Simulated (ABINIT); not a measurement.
# ZrO₂: electron bands

ZrO₂, cubic, space group Fm3̄m (No. 225), with a = 5.070 Å. The plot shows bands taken from an LDA calculation by ABINIT (a plane-wave cutoff of 980 eV). Dots are the computed points. Zero is the top of the valence band.

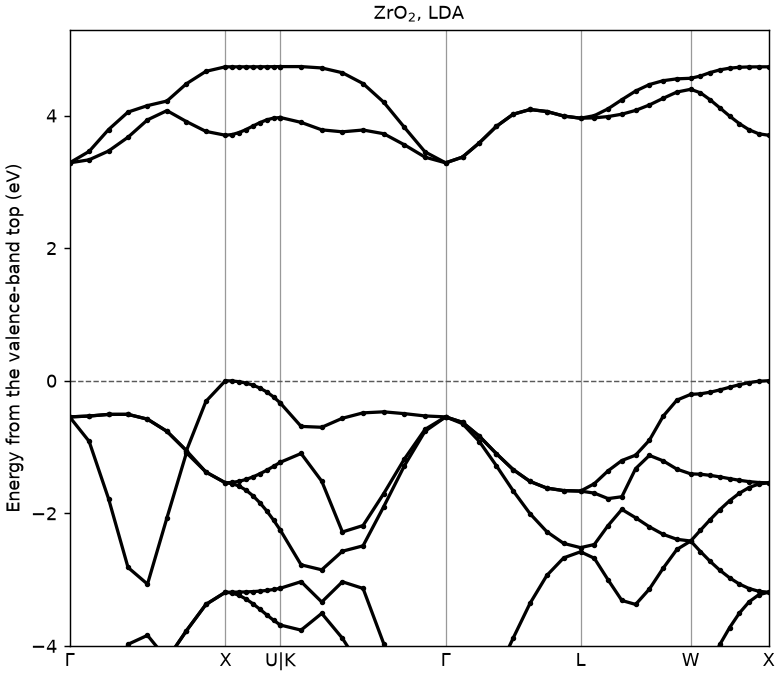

Along this path the valence-band top lies at X and the conduction-band bottom at Γ. The gap between them is 3.29 eV and indirect; the smallest vertical gap is 3.70 eV, at X. LDA as a rule gives too small a gap, so the measured one is probably larger.

Wall times in the study that this comes from, which may hold more runs than are used here (ABINIT, LDA, ZrO2, 3 atoms, cutoff 36 Ha), all on 4 MPI ranks of Arm Neoverse V2, shared host:

| run | k-mesh | wall time |
| --- | --- | --- |
| SCF | 8×8×8 | 14 s |
| bands | – | 9.5 s |

Each time is that of one step. Some steps read the files of earlier runs, which need not all be listed here.
